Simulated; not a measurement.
Si: single-point calculation

The run: single-point calculation of Si (P6₃/mmc, 8 atoms in the cell). Method and program: DFT LDA, scalar-relativistic, plane waves, PAW, no spin polarisation.

The structure derives from a Materials Project entry. It belongs to a series of runs on one base structure; here: the relaxed cell repeated 2 times. Figures and captions count atoms from 1; the log counts them from 0 in places.

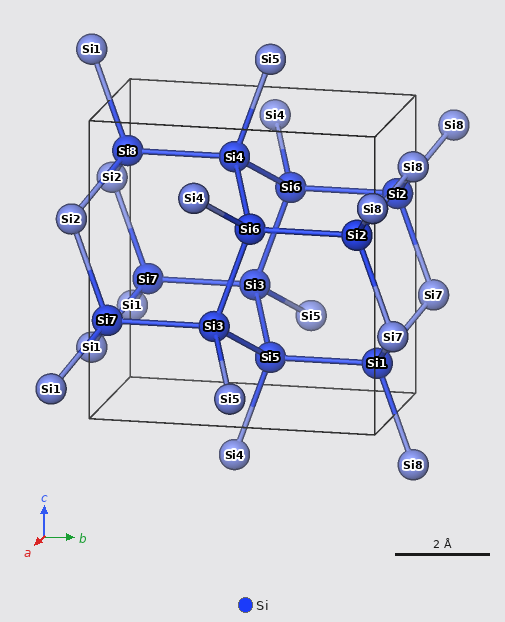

*The input geometry (ball-and-stick view of the cell of the calculation, seen slightly off an axis; neighbours outside the cell are drawn fainter; atoms are numbered from 1 in the order of the input). An atom can appear more than once, as a periodic image.*

Near neighbours in the periodic cell (some may lie outside the picture): Si has 4 Si at 2.33 to 2.35 Å.

Input
```yaml
crystal:
  lattice:
    - [-3.8019755419, 0.0, 0.0]
    - [0.0, 0.0, -6.2891200223]
    - [0.0, -6.5852148077, 0.0]
  atoms:
    - { symbol: Si, position: [0.5, 0.9369667109, 0.1666666667] }
    - { symbol: Si, position: [1.0, 0.9369667109, 0.6666666667] }
    - { symbol: Si, position: [1.0, 0.4369667109, 0.3333333333] }
    - { symbol: Si, position: [0.5, 0.4369667109, 0.8333333333] }
    - { symbol: Si, position: [0.5, 0.5630332891, 0.1666666667] }
    - { symbol: Si, position: [1.0, 0.5630332891, 0.6666666667] }
    - { symbol: Si, position: [1.0, 0.0630332891, 0.3333333333] }
    - { symbol: Si, position: [0.5, 0.0630332891, 0.8333333333] }
basis:
  ecutwfc: 420
kpoints:
  mp_grid: { grid: [10, 6, 6] }
hamiltonian:
  xc: lda
scf:
  occupations: { method: gaussian, width: 0.03 }
output:
  forces: true
  stress: true
  eigenvalues: true
  write_density: true
  write_potential: true
  elf: true
  volumetric_format: npy
```

Machine: 2 threads of Arm Neoverse V1, 24 GiB of memory available, shared host.

Run as:
```bash
dft run input.yaml --threads 2 --pin off --max-ram 5120MiB --backend cpu --events-out ev --progress --plain --runs-dir out
```

Output
```
Engine: dft, aarch64-unknown-linux-gnu
Pseudopotentials: kind: paw
Pseudopotential: Si, paw, valence charge 4, recommended cutoff 420 eV (normal), Si.paw
Functional definition: SPW92
  exchange = slater_x
  correlation = pw_c
Crystal: 8 atoms, lattice volume = 157.460 Å³
Basis set: ecut = 420 eV, 3087 PW (Γ)
Bands: 24, of which v1, the nominal top of the filled ones, is band 16 counted from 1 (15 counted from 0)
Symmetry: 16 space group operations
Space group: P63/mmc (ITA 194), of the structure as read, at distance tolerance 5.4e-5 Å
k-points: 96 of 360
Non-local potential: Si, projectors of the file, l = 0: 2, l = 1: 2, l = 2: 2
PAW form: soft (Blöchl's): semilocal exchange-correlation on the pseudo side does not see the compensation charge
PAW frozen core: Si, regenerated for the run's functional, and the local potential with it (the file was generated under x = pbe(κ = 0.804, μ = 0.2195149727645171), c = pbe(β = 0.06672455060314922))
PAW one-centre angular grid: Si, 110 points (default); XC on 64 Gauss nodes
Initial density: superposition of atomic densities (neutral atoms: chi_scale 0, normalization atom), corrected by the library's trained network
Initial wavefunctions: pseudopotential atomic-orbital guess
Functional: x = slater, c = lda
SCF iter   1: F=—  HF=-4869.110053 eV  |F-HF|=—  |Δ(HF+E_count)|=         —  Δρ=3.89e-3  dr2=1.44e-2  ethr=1.77e-3  ⟨swp⟩=7.5  Hψ=13790  notcnv=0  defer=4
preconditioner: auto → Resta (q_TF=auto, 2.092 Å⁻¹)  ε∞=5.5  [insulator: Δε(μ)=0.286 eV  Ē_g=7.861 eV  σ=0.030 eV  W_gap=1.00  n_scr=22 (ndim 8)  ℏωp=16.7 eV  f_vac=0.000  D(μ)=0.00/eV (n_scr^D=0)  ε∞_Penn≈5.5]
SCF iter   2: F=—  HF=-4869.108510 eV  |F-HF|=—  |Δ(HF+E_count)|=   1.54e-3  Δρ=2.18e-3  dr2=4.61e-3  ethr=4.49e-5  ⟨swp⟩=2.0  Hψ=3921  notcnv=0  defer=79
SCF iter   3: F=—  HF=-4869.107527 eV  |F-HF|=—  |Δ(HF+E_count)|=   9.83e-4  Δρ=1.20e-4  dr2=2.23e-5  ethr=1.44e-5  ⟨swp⟩=2.0  Hψ=3564  notcnv=0  defer=79
SCF iter   4: F=—  HF=-4869.107528 eV  |F-HF|=—  |Δ(HF+E_count)|=   1.44e-6  Δρ=2.08e-5  dr2=6.88e-7  ethr=6.97e-8  ⟨swp⟩=2.1  Hψ=3576  notcnv=0  defer=79
iter 5 did not close the SCF: its close was put off for the readings that it lacked (scf_convergence_deferred on its scf_iter line)
SCF iter   5: F=-4869.107528 eV  HF=-4869.107528 eV  |F-HF|=2.19e-8  |Δ(HF+E_count)|=   2.18e-7  Δρ=7.09e-6  dr2=6.86e-8  ethr=2.15e-9  ⟨swp⟩=1.0  Hψ=2033  notcnv=0  defer=79
SCF iter   6: F=-4869.107528 eV  HF=-4869.107528 eV  |F-HF|=1.87e-10  |Δ(HF+E_count)|=   2.61e-8  Δρ=5.28e-7  dr2=4.23e-10  ethr=2.14e-10  ⟨swp⟩=10.5  Hψ=15809  notcnv=0
SCF 1 converged in 6 iterations: F = -4869.107528 eV  dr2 = 4.23e-10
  greatest PAW one-centre occupation: 0.641 electrons in one spin orbital (limit 2), on the Si atom at site 5 (counted from 0), in its partial waves of l = 0
```

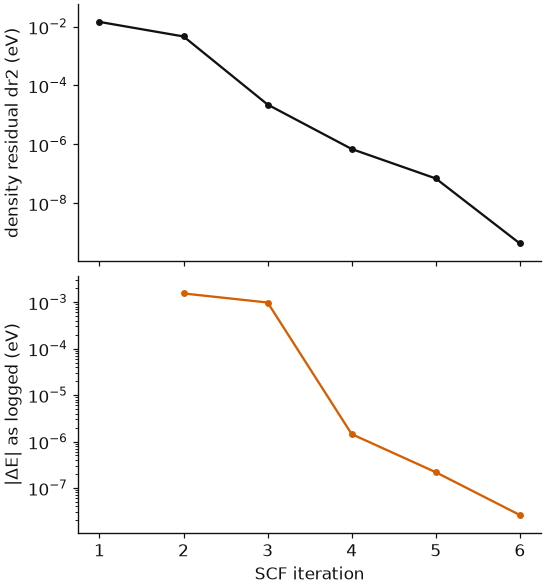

*Convergence of the self-consistent field: density residual dr2 and size of the energy change against the SCF iteration.*

The residual falls at every step.

```
SCF converged after 6 iterations
Free energy (F): -4869.107528 eV
Harris-Foulkes:  -4869.107528 eV  (|F-HF|=1.87e-10)
Internal energy: -4869.107528 eV  (E = F + TS)
E sigma→0 (E₀):  -4869.107528 eV
Fermi energy:    6.628954 eV
--- Per-component energies (eV) ---
  E_band       = 35.423402
  E_kinetic    = 326.026108
  E_local      = -225.551970  (includes V_loc(G=0)·N_el)
  E_nonlocal   = 216.996344
  E_hartree    = 59.821732
  E_xc         = -439.491373
  E_vxc        = -378.371394  (∫ρ·V_xc dr)
  E_paw        = -3889.473443  (= ΣΔE_a)
  E_vpaw       = -23.319175  (= ΣTr[D̂ρ^β])
  E_aug_tail   = 0.000043  (compensation charges beyond the density's cutoff)
  E_ewald      = -918.109616
  E_core_change = 0.674646  (= ΣΔE_core)
  E_smearing   = -0.000000  (= −TS)
  E_closure    = -0.000000  (closes the sum)
  Σ components = -4869.107528   (vs F -4869.107528, Δ=0.00e0)
--- Forces (eV/Å), atoms counted from 1 ---
  atom   1  Si     0.00000000    -0.00007133     0.00067582
  atom   2  Si     0.00000000    -0.00007133     0.00067582
  atom   3  Si    -0.00000000     0.00007133     0.00067582
  atom   4  Si    -0.00000000     0.00007133     0.00067582
  atom   5  Si    -0.00000000    -0.00007133    -0.00067582
  atom   6  Si    -0.00000000    -0.00007133    -0.00067582
  atom   7  Si     0.00000000     0.00007133    -0.00067582
  atom   8  Si     0.00000000     0.00007133    -0.00067582
  max |Σ_I F_I| component: 7.81e-18 eV/Å
--- Stress (GPa, compression-positive) ---
        0.010468       0.000000      -0.000000
        0.000000      -0.002632       0.000000
        0.000000       0.000000       0.021187
  P = ⅓ Tr σ = 0.0097 GPa (0.097 kbar)
--- Band table (eV; the first three rows and the last of 96) ---
  k-point 0: bands = ["-5.8663", "-3.6272", "-3.5281", "-2.0547", "-1.2000", "-0.8607", "0.4430", "1.7112", "3.3773", "3.3976", "4.9504", "4.9504", "5.0286", "6.1272", "6.4939", "6.4939", "6.7653", "7.4805", "8.4488", "8.4489", "8.7813", "8.7935", "9.3665", "9.5514"]
  k-point 1: bands = ["-5.7838", "-3.9947", "-3.4442", "-1.6219", "-1.5964", "-0.8135", "0.9853", "1.5489", "3.4477", "3.7104", "4.2406", "4.7748", "5.0961", "5.8681", "6.0048", "6.3380", "6.8546", "7.9101", "8.6156", "8.7100", "8.8633", "8.8722", "9.4226", "9.5900"]
  k-point 2: bands = ["-5.5384", "-4.6013", "-3.1941", "-2.2316", "-0.9401", "-0.6981", "1.4480", "2.0528", "3.0231", "3.6546", "4.3603", "4.3875", "4.6302", "5.2939", "5.6355", "5.9843", "7.0979", "7.7537", "9.1031", "9.1047", "9.2627", "9.6164", "9.6691", "9.7500"]
  k-point 95: bands = ["-2.9183", "-2.9183", "-2.9183", "-2.9183", "-0.8766", "-0.8766", "-0.8766", "-0.8766", "3.9874", "3.9874", "3.9874", "3.9874", "4.0236", "4.0236", "4.0236", "4.0236", "7.2963", "7.2963", "7.2963", "7.2963", "8.0474", "8.0474", "8.0474", "8.0474"]
```

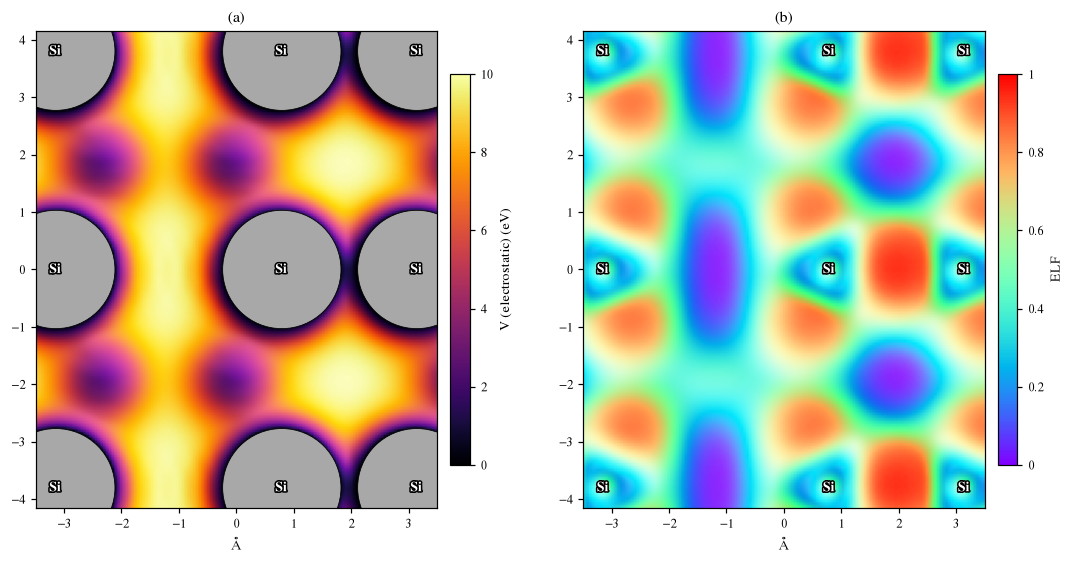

*(a) electrostatic potential energy of an electron; (b) electron localisation function on the (101̄) plane of the calculation cell. Grey discs, where drawn, cover atomic cores.*

The section cuts through Si sites. Outside the cores the potential energy rises away from the atoms and is highest about 2.2 Å from the nearest atoms; outside the discs it spans about 10 eV, and its zero is arbitrary. Core electrons are frozen (PAW), so the fields are smoothed inside the atomic spheres.

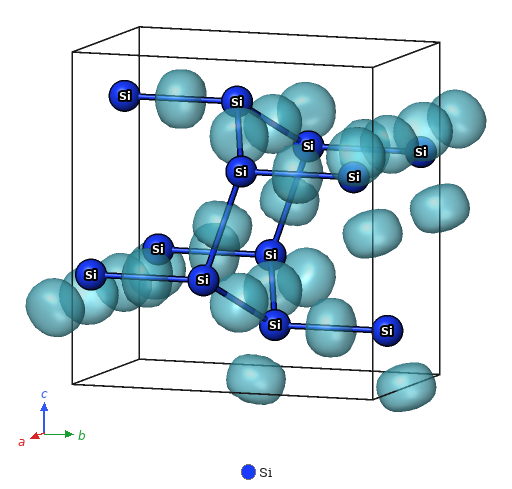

*Isosurface of the ELF at 0.85 (cyan), seen slightly off an axis. Only the valence region is drawn (cores and ρ < 0.01 e/Å³ removed). Sticks mark near contacts. The outline is the calculation cell.*

The ELF exceeds this value in 16 regions between bonded Si–Si atoms (shared pairs), counted in one cell of 8 atoms.  Values along the shortest contacts: Si–Si (2.33 Å): the ELF peaks at about 0.95 between the atoms (localised, shared-pair bonding).

Key numbers

| quantity | value |
| --- | --- |
| outcome | converged |
| space group (tolerance 0.01 Å) | P6₃/mmc (194) |
| electrons treated | 32 |
| free energy | −4869.1075 eV |
| Fermi energy | 6.629 eV |
| gap on the k-point mesh | 0.27 eV |
| pressure | 0.01 GPa |
| largest force (length of the vector) | 0.001 eV/Å |
| wall time | 15 s (CPU time 29 s) |
| peak memory | 0.54 GiB |
